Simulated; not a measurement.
# Magnetic order in a calculation of GdAl₃

GdAl₃ (space group P6₃/mmc, No. 194). Collinear spins, PBEsol+U. Red arrows stand for moments up, blue ones for moments down; the arrows' direction in space is only a way to draw them. Other atoms are drawn small. Thin lines mark a cell that repeats in the calculation.

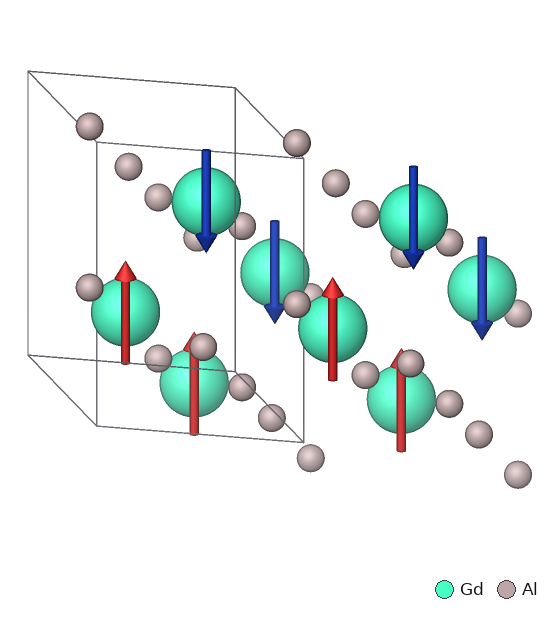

The Gd atoms carry 7.12 μB each, as the program attributes them to the atoms. Counted once each, as many moments point up as down, so the order is antiferromagnetic; the picture shows some atoms more than once. Seen from any one Gd atom, all six Gd at 4.31 Å are antiparallel; both Gd at 4.59 Å are parallel; all six Gd at 6.33 Å are parallel. One run doesn't tell whether another order has a lower energy.

Cost of the run (SCF, PBEsol+U, spin-polarised, GdAl3, 8 atoms, k-mesh 8×8×8, cutoff 420 eV): 29 s of wall time on 4 threads of Arm Neoverse V2, shared host.
